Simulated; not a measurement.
# CdAg (Pm-3m): a soft mode frozen in, part 2 of 2

Aim: this structure of CdAg (Pm-3m) is to be tested for unstable modes, and one is followed downhill.

DFT PBEsol, scalar-relativistic, plane waves, PAW; PAW set soft_1.

So far, highest frequency on the path or at a solved wavevector (cm⁻¹): step 2 (phonons on a q mesh) 160. Also lowest frequency on the path (cm⁻¹): step 2 -17.0.

## Step 6: Relaxation from the frozen mode

Starting from the lowest point found, all atoms and the cell are let go, so that strain and other modes of the same symmetry can join in.

The input, input.yaml:

```yaml
crystal:
  lattice:
    - [-3.3099760441, 0.0, 0.0]
    - [0.0, -3.3099760441, -3.3099760441]
    - [0.0, -3.3099760441, 3.3099760441]
  atoms:
    - { symbol: Cd, position: [0.5, -0.0262588167, 0.5] }
    - { symbol: Cd, position: [0.5, 0.5262588167, 0.0] }
    - { symbol: Ag, position: [1.0, 0.4700919439, 0.5] }
    - { symbol: Ag, position: [1.0, 0.0299080561, 0.0] }
kpoints:
  mp_grid: { grid: [12, 10, 10] }
hamiltonian:
  xc: pbesol
  pseudopotentials: { kind: paw, paw: { folder: soft_1 }, xc_functional: pbe }
scf:
  occupations: { method: methfessel_paxton, width: 0.2 }
output:
  forces: true
  stress: true
  eigenvalues: true
relax:
  adjacent_minimum: "off"
  f_tol: 0.002
  max_steps: 120
  cell: { stress_tol: 0.03 }
```

Launch:

```
$ dft run input.yaml --threads 4 --pin off --max-ram 10240MiB --backend cpu --events-out ev --progress --plain --runs-dir out
```

Numbers of over 12 decimals in the logs are rounded to 6 here.

The program printed:

```text
[...]
Crystal: 4 atoms, lattice volume = 72.528 Å³
Basis set: ecut = 420 eV, 1459 PW (Γ), exchange–correlation on 48×64×64 points (8 copies of the dense FFT grid, shifted against one another)
Bands: 47, of which v1, the nominal top of the filled ones, is band 39 counted from 1 (38 counted from 0)
Symmetry: 8 space group operations
[...]
k-points: 252 of 1200
[...]
SCF iter   1: F=—  HF=-31414.935412 eV  |F-HF|=—  |Δ(HF+E_count)|=         —  Δρ=9.27e-2  dr2=7.36e0  ethr=3.10e-3  ⟨swp⟩=5.6  Hψ=37908  notcnv=0  defer=66
[...]
SCF iter   8: F=-31413.190641 eV  HF=-31413.190642 eV  |F-HF|=4.59e-8  |Δ(HF+E_count)|=   5.69e-8  S|Δr|=    0.00e0  Δρ=8.93e-6  dr2=8.46e-8  ethr=1.28e-10  ⟨swp⟩=9.7  Hψ=54970  notcnv=0
SCF 1 converged in 8 iterations: F = -31413.190641 eV  dr2 = 8.46e-8
[...]
relax step   1: F+E_penalty+E_count = -31413.19064150 eV  Δ(F+E_penalty+E_count) = +0.000e0 eV  max|allowed force component| = 5.425e-3 eV/Å  Δτ_max = 0.0000 Å  P = -0.039 GPa  Ω = 72.528 Å³  (8 SCF iters, dr2 threshold 1.00e-7 eV, accepted)
Crystal: 4 atoms, lattice volume = 72.430 Å³
Basis set: ecut = 420 eV, 1451 PW (Γ), exchange–correlation on 48×64×64 points (8 copies of the dense FFT grid, shifted against one another)
[...]
iter 1 solved again at ethr=1.49e-7 eV; its pass at ethr=3.10e-3 eV (dr2=1.16e-4 eV) is discarded
[...]
SCF iter   4: F=-31413.193232 eV  HF=-31413.193232 eV  |F-HF|=1.73e-7  |Δ(HF+E_count)|=   7.81e-8  S|Δr|=    0.00e0  Δρ=1.89e-5  dr2=3.29e-7  ethr=5.13e-10  ⟨swp⟩=5.5  Hψ=44184  notcnv=0
SCF 2 converged in 4 iterations: F = -31413.193232 eV  dr2 = 3.29e-7
relax step   2: F+E_penalty+E_count = -31413.19323201 eV  Δ(F+E_penalty+E_count) = -2.591e-3 eV  max|allowed force component| = 5.752e-3 eV/Å  Δτ_max = 0.0016 Å  P = +0.054 GPa  Ω = 72.430 Å³  energy of the carried Pulay correction = +3.143e-5 eV  (4 SCF iters, dr2 threshold 4.00e-7 eV, accepted)
Crystal: 4 atoms, lattice volume = 72.217 Å³
Basis set: ecut = 420 eV, 1413 PW (Γ), exchange–correlation on 48×64×64 points (8 copies of the dense FFT grid, shifted against one another)
[...]
SCF iter   6: F=-31413.196970 eV  HF=-31413.196970 eV  |F-HF|=5.62e-8  |Δ(HF+E_count)|=   2.19e-7  S|Δr|=    0.00e0  Δρ=1.05e-5  dr2=9.39e-8  ethr=5.13e-10  ⟨swp⟩=5.5  Hψ=44252  notcnv=0
SCF 3 converged in 6 iterations: F = -31413.196970 eV  dr2 = 9.39e-8
relax step   3: F+E_penalty+E_count = -31413.19697012 eV  Δ(F+E_penalty+E_count) = -3.738e-3 eV  max|allowed force component| = 2.741e-2 eV/Å  Δτ_max = 0.0223 Å  P = +0.289 GPa  Ω = 72.217 Å³  energy of the carried Pulay correction = +9.977e-5 eV  (6 SCF iters, dr2 threshold 4.00e-7 eV, accepted)
[... from here on, the SCF cycles and remarks between the steps are left out ...]
relax step   4: F+E_penalty+E_count = -31413.19825729 eV  Δ(F+E_penalty+E_count) = -1.287e-3 eV  max|allowed force component| = 2.888e-2 eV/Å  Δτ_max = 0.0132 Å  P = +0.363 GPa  Ω = 72.159 Å³  energy of the carried Pulay correction = +1.183e-4 eV  (5 SCF iters, dr2 threshold 4.00e-7 eV, accepted)
relax step   5: F+E_penalty+E_count = -31413.21273072 eV  Δ(F+E_penalty+E_count) = -1.447e-2 eV  max|allowed force component| = 3.939e-2 eV/Å  Δτ_max = 0.1147 Å  P = +0.885 GPa  Ω = 71.654 Å³  energy of the carried Pulay correction = +2.815e-4 eV  (7 SCF iters, dr2 threshold 4.00e-7 eV, accepted)
relax step   6: F+E_penalty+E_count = -31413.21511405 eV  Δ(F+E_penalty+E_count) = -2.383e-3 eV  max|allowed force component| = 2.728e-2 eV/Å  Δτ_max = 0.0079 Å  P = -0.989 GPa  Ω = 73.114 Å³  energy of the carried Pulay correction = -1.868e-4 eV  (6 SCF iters, dr2 threshold 4.00e-7 eV, accepted)
relax step   7: F+E_penalty+E_count = -31413.21979054 eV  Δ(F+E_penalty+E_count) = -4.676e-3 eV  max|allowed force component| = 4.940e-3 eV/Å  Δτ_max = 0.0039 Å  P = +0.118 GPa  Ω = 72.225 Å³  energy of the carried Pulay correction = +9.707e-5 eV  (5 SCF iters, dr2 threshold 4.00e-7 eV, accepted)
relax step   8: F+E_penalty+E_count = -31413.21975036 eV  Δ(F+E_penalty+E_count) = +4.018e-5 eV  max|allowed force component| = 1.130e-2 eV/Å  Δτ_max = 0.0064 Å  P = -0.081 GPa  Ω = 72.375 Å³  energy of the carried Pulay correction = +4.901e-5 eV  (5 SCF iters, dr2 threshold 7.08e-8 eV, accepted)
relax step   9: F+E_penalty+E_count = -31413.21987015 eV  Δ(F+E_penalty+E_count) = -1.198e-4 eV  max|allowed force component| = 1.696e-3 eV/Å  Δτ_max = 0.0022 Å  P = +0.001 GPa  Ω = 72.316 Å³  energy of the carried Pulay correction = +6.788e-5 eV  (4 SCF iters, dr2 threshold 1.09e-7 eV, accepted)
relax step  10: F+E_penalty+E_count = -31413.21982513 eV  Δ(F+E_penalty+E_count) = +4.502e-5 eV  max|allowed force component| = 1.796e-3 eV/Å  Δτ_max = 0.0000 Å  P = -0.014 GPa  Ω = 72.316 Å³  stress off target by 4.20e-2 GPa  SCF on the basis re-selected at this cell (its energy is not comparable with the rows above)  (6 SCF iters)
relax step  11: F+E_penalty+E_count = -31413.21983270 eV  Δ(F+E_penalty+E_count) = -7.571e-6 eV  max|allowed force component| = 3.211e-4 eV/Å  Δτ_max = 0.0014 Å  P = -0.004 GPa  Ω = 72.308 Å³  energy of the carried Pulay correction = +2.255e-6 eV  (5 SCF iters, dr2 threshold 4.40e-9 eV, accepted)
[...]
SCF iter   4: F=-31413.219833 eV  HF=-31413.219833 eV  |F-HF|=7.28e-12  |Δ(HF+E_count)|=  7.28e-12  S|Δr|=    0.00e0  Δρ=1.61e-7  dr2=1.29e-11  ethr=1.00e-12  ⟨swp⟩=5.0  Hψ=50426  notcnv=0
SCF 12 converged in 4 iterations: F = -31413.219833 eV  dr2 = 1.29e-11
relax step  12: F+E_penalty+E_count = -31413.21983266 eV  Δ(F+E_penalty+E_count) = +4.584e-8 eV  max|allowed force component| = 3.191e-4 eV/Å  Δτ_max = 0.0000 Å  P = -0.004 GPa  Ω = 72.308 Å³  stress off target by 1.13e-2 GPa  SCF on the basis re-selected at this cell (its energy is not comparable with the rows above)  (4 SCF iters)
[...]
SCF converged after 4 iterations
[...]
Free energy (F): -31413.219833 eV
[...]
Internal energy: -31413.221951 eV  (E = F + TS)
E sigma→0 (E₀):  -31413.220362 eV
Entropy (-TS):   0.002118 eV (0.530 meV/atom)
Fermi energy:    17.062980 eV
[...]
--- Forces (eV/Å), atoms counted from 1 ---
  atom   1  Cd     0.00000000    -0.00031906    -0.00031906
  atom   2  Cd     0.00000000     0.00031906     0.00031906
  atom   3  Ag     0.00000000     0.00006702     0.00006702
  atom   4  Ag     0.00000000    -0.00006702    -0.00006702
  max |Σ_I F_I| component: 0.00e0 eV/Å
--- Stress (GPa, compression-positive) ---
        0.005652       0.000000       0.000000
        0.000000      -0.008598      -0.002677
        0.000000      -0.002677      -0.008598
  P = ⅓ Tr σ = -0.0038 GPa (-0.038 kbar)
--- Band table (eV; the first three rows and the last of 252) ---
  k-point 0: bands = [... 35 lower, 12.8289, 12.8864, 15.2497, 15.4382, 17.3382, 18.3038, 21.8579, 21.9018, ... 4 higher]
  k-point 1: bands = [... 35 lower, 12.8393, 12.8600, 14.6853, 15.5080, 17.3489, 18.9973, 21.5093, 21.5947, ... 4 higher]
  k-point 2: bands = [... 35 lower, 12.8498, 12.8858, 13.6755, 15.7231, 17.3574, 20.3525, 20.7758, 21.0707, ... 4 higher]
  k-point 251: bands = [... 35 lower, 13.1397, 15.7624, 15.7624, 15.9750, 15.9750, 18.7598, 18.7598, 19.3307, ... 4 higher]
--- Relaxed structure (10 steps of the walk, 10 accepted, 2 SCFs on fresh bases) ---
  F+E_penalty+E_count = -31413.21983266 eV   max|allowed force component| = 3.191e-4 eV/Å   (the final SCF, on the basis selected at the relaxed cell)
  cell:  # Å, volume = 72.3081 Å³
    - [-3.075462, 0, 0]
    - [0, -3.474437, -3.474437]
    - [0, -3.383470, 3.383470]
  atoms:
    - { symbol: Cd, position: [0.5, -0.055732, 0.5] }
    - { symbol: Cd, position: [0.5, 0.555732, 0.0] }
    - { symbol: Ag, position: [1.0, 0.438607, 0.5] }
    - { symbol: Ag, position: [1.0, 0.061393, 0.0] }
```

Wall time 74 s (4 threads of Intel Xeon Platinum 8488C (Sapphire Rapids), shared host); peak memory 0.92 GiB; 4.8 min of CPU time.

Step by step:

```csv
step,energy less that of the first step (eV),largest force component (eV/Å),pressure (GPa),volume (Å³)
1,0.0000,0.0054,-0.04,72.53
2,-0.0026,0.0058,0.05,72.43
3,-0.0063,0.0274,0.29,72.22
4,-0.0076,0.0289,0.36,72.16
5,-0.0221,0.0394,0.89,71.65
6,-0.0245,0.0273,-0.99,73.11
7,-0.0291,0.0049,0.12,72.23
8,-0.0291,0.0113,-0.08,72.37
9,-0.0292,0.0017,0.00,72.32
10*,-0.0292,0.0018,-0.01,72.32
11,-0.0292,0.0003,0.00,72.31
12*,-0.0292,0.0003,0.00,72.31
```

Relaxation steps marked * repeat the geometry before them on a plane-wave basis chosen anew for their cell, so energy and pressure can jump there.

The run keeps the 8 symmetry operations that it works with, so distortions that break them were not tested.

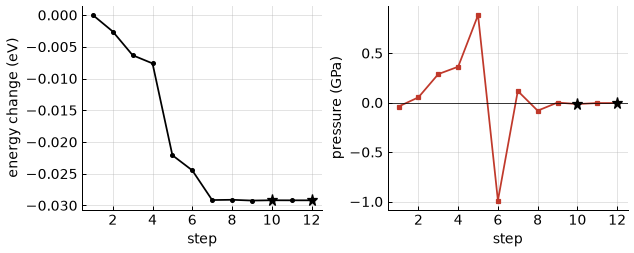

Energy and pressure along the relaxation. Stars mark steps on a basis chosen anew.

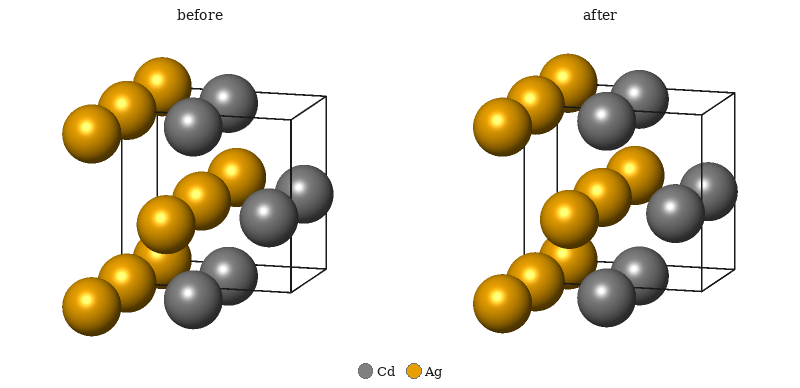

The structure before and after the relaxation, drawn at the same scale.

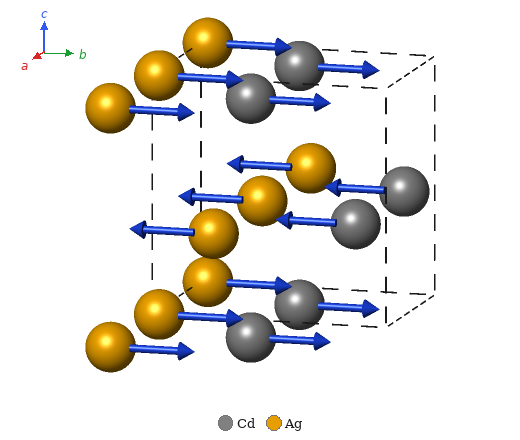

Displacements in the relaxation, exaggerated, measured against the changing cell; the longest in the cell stands for 0.15 Å. 2×1×1 cells are drawn. Some periodic images of atoms are drawn too.

```csv
cell as run,before,after,change
a (Å),3.310,3.075,-7.1 %
b (Å),4.681,4.914,+5.0 %
c (Å),4.681,4.785,+2.2 %
volume (Å³/atom),18.13,18.08,-0.3 %
```

The atoms that moved most (Å, as changes of fractional coordinates times the final cell):

```csv
atom,dx,dy,dz,length
Ag4,0.000,-0.109,-0.109,0.155
Ag3,0.000,0.109,0.109,0.155
Cd1,0.000,0.102,0.102,0.145
Cd2,0.000,-0.102,-0.102,0.145
```

Final coordinates:

```xyz
4
Lattice="-3.0755 0.0000 0.0000 0.0000 -3.4744 -3.4744 0.0000 -3.3835 3.3835" Properties=species:S:1:pos:R:3 pbc="T T T"
Cd   -1.5377   -1.4981    1.8854
Cd   -1.5377   -1.9309   -1.9309
Ag   -3.0755   -3.2156    0.1678
Ag   -3.0755   -0.2133   -0.2133
```

This step gave:

```
pressure        : -0.003848 GPa
volume per atom : 18.08 Å³
```

The distorted start has space group Pmma; the relaxation ends in Pmma.

## Step 7: The new phase in its own primitive cell

The relaxed structure is symmetrised, reduced to its primitive cell and relaxed tightly, as its phonons need.

input.yaml, the sections that differ from step 6:

```yaml
crystal:
  lattice:
    - [4.7849488647, 0.0, 0.0]
    - [0.0, 3.0754617135, 0.0]
    - [0.0, 0.0, 4.913596427]
  atoms:
    - { symbol: Cd, position: [0.25, 0.5, 0.6942682625] }
    - { symbol: Cd, position: [0.75, 0.5, 0.3057317375] }
    - { symbol: Ag, position: [0.25, 0.0, 0.1886069625] }
    - { symbol: Ag, position: [0.75, 0.0, 0.8113930375] }
kpoints:
  mp_grid: { grid: [10, 14, 8] }
relax:
  adjacent_minimum: "off"
  f_tol: 0.001
  max_steps: 60
  cell: { stress_tol: 0.01 }
# hamiltonian, scf, output: as in step 6
```

The program printed:

```text
[...]
Crystal: 4 atoms, lattice volume = 72.308 Å³
Basis set: ecut = 420 eV, 1409 PW (Γ), exchange–correlation on 64×48×72 points (8 copies of the dense FFT grid, shifted against one another)
Bands: 47, of which v1, the nominal top of the filled ones, is band 39 counted from 1 (38 counted from 0)
Symmetry: 8 space group operations
[...]
k-points: 240 of 1120
[...]
--- Relaxed structure (5 steps of the walk, 5 accepted, 1 SCFs on fresh bases) ---
[...]
cell:  # Å, volume = 72.3233 Å³
    - [4.785354, 0, 0]
    - [0, 3.057030, 0]
    - [0, 0, 4.943839]
  atoms:
    - { symbol: Cd, position: [0.25, 0.5, 0.691659] }
    - { symbol: Cd, position: [0.750000, 0.5, 0.308341] }
    - { symbol: Ag, position: [0.25, 0, 0.185730] }
    - { symbol: Ag, position: [0.750000, 0, 0.814270] }
[key lines of the parts left out:]
SCF converged after 6 iterations
Free energy (F): -31413.204361 eV
Fermi energy:    17.027654 eV
P = ⅓ Tr σ = -0.0025 GPa (-0.025 kbar)
```

Wall time 36 s (4 threads); peak memory 0.89 GiB; 2.3 min of CPU time.

Relaxation path:

```csv
step,energy less that of the first step (eV),largest force component (eV/Å),pressure (GPa),volume (Å³)
1,0.0000,0.0021,0.06,72.31
2,-0.0003,0.0050,-0.06,72.39
3,-0.0004,0.0025,0.08,72.28
4,-0.0005,0.0008,0.02,72.31
5,-0.0005,0.0004,0.00,72.32
6*,-0.0005,0.0004,0.00,72.32
```

Relaxation steps marked * repeat the geometry before them on a plane-wave basis chosen anew for their cell, so energy and pressure can jump there.

The run keeps the 8 symmetry operations that it works with, so distortions that break them were not tested.

```csv
"conventional cell, symmetrised",before,after,change
a (Å),4.785,4.785,+0.0 %
b (Å),3.075,3.057,-0.6 %
c (Å),4.914,4.944,+0.6 %
volume (Å³/atom),18.08,18.08,+0.0 %
```

The atoms that moved most (Å, as changes of fractional coordinates times the final cell):

```csv
atom,dx,dy,dz,length
Ag4,0.000,0.000,0.014,0.014
Ag3,0.000,0.000,-0.014,0.014
Cd1,0.000,0.000,-0.013,0.013
Cd2,0.000,0.000,0.013,0.013
```

The relaxed structure:

```cif
data_structure
_symmetry_space_group_name_H-M 'P 1'
_symmetry_Int_Tables_number 1
_cell_length_a 4.7854
_cell_length_b 3.0570
_cell_length_c 4.9438
_cell_angle_alpha 90.000
_cell_angle_beta 90.000
_cell_angle_gamma 90.000
_cell_volume 72.32
loop_
_atom_site_label
_atom_site_type_symbol
_atom_site_fract_x
_atom_site_fract_y
_atom_site_fract_z
_atom_site_occupancy
Cd1 Cd 0.25000 0.50000 0.69166 1
Cd2 Cd 0.75000 0.50000 0.30834 1
Ag3 Ag 0.25000 0.00000 0.18573 1
Ag4 Ag 0.75000 0.00000 0.81427 1
```

This step gave:

```yaml
pressure: -0.002511 GPa
```

The largest force component left is 0.42 meV/Å and the pressure is -0.003 GPa, within the tolerances set. The cell now holds 18.08 Å³/atom.

## Step 8: Modes of the new phase, k-mesh 10×14×8

A relaxed structure may still be a saddle point, so its zone-centre modes are computed. No field response is asked, since the mesh shows no gap.

input.yaml, the sections that differ from step 7:

```yaml
crystal:
  lattice:
    - [4.7853541194, 0.0, 0.0]
    - [0.0, 3.0570298697, 0.0]
    - [0.0, 0.0, 4.9438392967]
  atoms:
    - { symbol: Cd, position: [0.25, 0.5, 0.6916590247] }
    - { symbol: Cd, position: [0.75, 0.5, 0.3083409753] }
    - { symbol: Ag, position: [0.25, 0.0, 0.1857297744] }
    - { symbol: Ag, position: [0.75, 0.0, 0.8142702256] }
output:
  eigenvalues: true
phonons:
  method: dfpt
# kpoints, hamiltonian, scf: as in step 7
# relax: removed
```

The program printed:

```text
zone centre: on kpoints.mp_grid the ground state, and the responses unless they are solved on pairs of k-points, stand on 240 of the mesh's 1120 k-points, reduced under 4 symmetry operations, with k and −k counted as one. Each operation leaves every solved displacement unchanged or reverses it
[...]
Crystal: 4 atoms, lattice volume = 72.323 Å³
Basis set: ecut = 420 eV, 1413 PW (Γ), exchange–correlation on 64×48×72 points (8 copies of the dense FFT grid, shifted against one another)
Bands: 47, of which v1, the nominal top of the filled ones, is band 39 counted from 1 (38 counted from 0)
Symmetry: 8 space group operations
k-points: 240 of 1120 (irreducible under 4 space group operations, time reversal used)
[...]
SCF iter   1: F=—  HF=-31414.974990 eV  |F-HF|=—  |Δ(HF+E_count)|=         —  Δρ=9.37e-2  dr2=7.60e0  ethr=3.10e-3  ⟨swp⟩=5.8  Hψ=36365  notcnv=0  defer=60
[...]
SCF iter  13: F=-31413.204361 eV  HF=-31413.204361 eV  |F-HF|=0.00e0  |Δ(HF+E_count)|=  7.28e-12  S|Δr|=    0.00e0  Δρ=2.52e-8  dr2=5.41e-13  ethr=1.00e-12  ⟨swp⟩=5.0  Hψ=39116  notcnv=0
SCF 1 converged in 13 iterations: F = -31413.204361 eV  dr2 = 5.41e-13
[...]
DFPT response loops at Γ: preconditioner auto → Kerker (q_TF=auto, 2.763 Å⁻¹) (partly filled bands, converged f_vac=0.000); β = 1.00, the filter's whole step (`scf.mixing.beta` (0.50) is not read by the response loops under this deck's `scf.mixing.preconditioner`; to damp them name `kerker` or `kerker_dos`, under which they read `scf.mixing.beta`, and type it under 1.00, their step now; both keys bind the ground state too); Broyden in place of MSR1
SCF converged after 13 iterations
[...]
Free energy (F): -31413.204361 eV
[...]
Internal energy: -31413.205391 eV  (E = F + TS)
E sigma→0 (E₀):  -31413.204619 eV
Entropy (-TS):   0.001029 eV (0.257 meV/atom)
Fermi energy:    17.027653 eV
[...]
--- Band table (eV; the first three rows and the last of 240) ---
  k-point 0: bands = [... 35 lower, 12.8360, 12.8991, 15.2450, 15.4126, 17.2021, 18.2907, 21.8404, 21.8879, ... 4 higher]
  k-point 1: bands = [... 35 lower, 12.7977, 12.9023, 14.4664, 15.5109, 18.2132, 18.4543, 21.3451, 21.4265, ... 4 higher]
  k-point 2: bands = [... 35 lower, 12.7063, 12.9098, 13.2984, 16.1817, 18.3615, 19.8744, 20.4230, 20.9471, ... 4 higher]
  k-point 239: bands = [... 35 lower, 13.1508, 15.7864, 15.7864, 16.0154, 16.0154, 18.7741, 18.7741, 19.3633, ... 4 higher]
--- Phonons (Γ-DFPT): 6 representative perturbations + reference, on 240 of 1120 k-points (Σ response iterations 18) ---
  k mesh reduced under 4 symmetry operations, with k and −k counted as one. Each operation leaves every solved displacement unchanged or reverses it
  ASR residual: 6.116e-5 → 0.000e0 eV/Å²; symmetrization residual: 3.763e-5 eV/Å²
  ASR residual per site (eV/Å²): 3.59e-5 3.59e-5 6.12e-5 6.12e-5
  Γ frequencies (cm⁻¹): 0.00 0.00 0.00 54.44 59.39 82.29 85.28 112.99 126.97 139.20 156.87 161.63
  non-analytic LO–TO correction: not included (Born effective charges unavailable; polar crystals: no LO–TO splitting at Γ)
```

It took 80 s on 4 threads; peak memory 2.3 GiB; 5 min of CPU time.

Numbers from this step:

- sum-rule residual before enforcement: 6.12e-5 eV/Å²
- point group: mmm
- highest optical mode at the zone centre (no LO-TO term): 161.6 cm⁻¹
- lowest optical zone-centre mode: 54.44 cm⁻¹

Patterns of degenerate modes are one choice out of their space. The modes at Γ (shares of kinetic energy by element, %):

```csv
mode,frequency (cm⁻¹),symmetry,Cd %,Ag %
1,0.0,acoustic,51,49
2,0.0,acoustic,51,49
3,0.0,acoustic,51,49
4,54.4,Ag,48,52
5,59.4,B2g,46,54
6,82.3,B3g,99,1
7,85.3,B3g,1,99
8,113.0,B2u,49,51
9,127.0,B3u,49,51
10,139.2,B1u,49,51
11,156.9,Ag,52,48
12,161.6,B2g,54,46
```

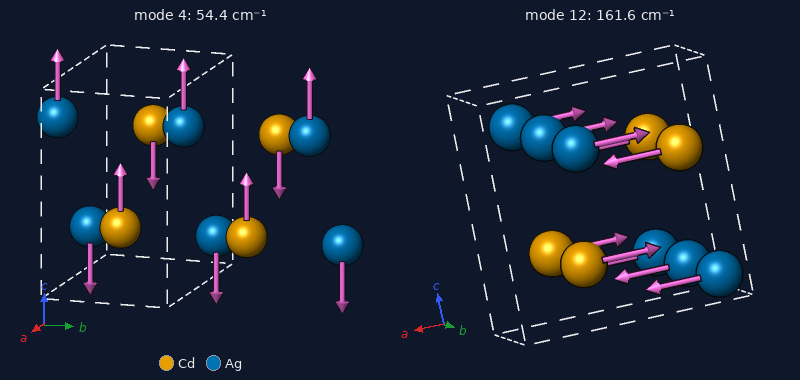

Displacement patterns of modes 4 and 12 at Γ; arrows are exaggerated. 1×2×1 cells are drawn. Some periodic images of atoms are drawn too.

Before it was imposed, the acoustic sum rule was missed by 6.1e-5 eV/Å². Small misses are needed for a sound result but don't prove that mesh and cutoff are converged. The lowest optical mode is real, 54.4 cm⁻¹.

## Step 9: What came out

| Quantity | Value |
| --- | --- |
| unstable mode of the parent | q = (0, -0.5, -0.5), 17i cm⁻¹ |
| depth at the lowest point sampled | 0.362 meV/atom |
| largest atomic shift at that point | 0.14 Å |
| space group reached (within 0.01 Å) | Pmma |
| energy gained over the parent (first relaxation, on the mesh of the frozen mode) | 7.69 meV/atom |
| volume per atom, phase reached | 18.1 Å³ |
| lowest optical zone-centre mode, phase reached | 54.4 cm⁻¹ |
| highest optical mode at the zone centre (no LO-TO term), phase reached | 162 cm⁻¹ |

In words: Along this mode the structure falls into Pmma, 7.69 meV/atom below the parent. At the parent's cell the well is 0.362 meV/atom deep on the steps tried, with its lowest point at a shift of 0.14 Å. Relaxing atoms and cell changes the gain by +7.33 meV/atom against the lowest step (energies at zero smearing). Most of the total comes from this relaxation. The new phase has no imaginary mode at the zone centre of its cell; other wavevectors were not checked. How so shallow a well moves with the k mesh was not tested. Of the 3 patterns followed to their end from this parent, this one reaches the lowest energy. Each path keeps the symmetry of its pattern, so a lower phase may lie along a pattern not tried. With no gap, or one that is small against the smearing, the frequencies hang on the k mesh and the smearing, most of all near Kohn anomalies. The phonon runs are without spin polarisation, although the cell has an odd electron count. The PAW files were made for PBE and serve the other functionals too. A phonon run warned that its eigensolver left some bands unconverged in a pass.

[Logs are printed without paths, hosts, clocks, repeated set-up lines and the standing remarks that a program may print on its own settings, such as how far it seeks lower states.]

[Hosts, paths, dates, database ids (printed as entryN), source tags and the programs' standing remarks are cut or masked in the printed files.]
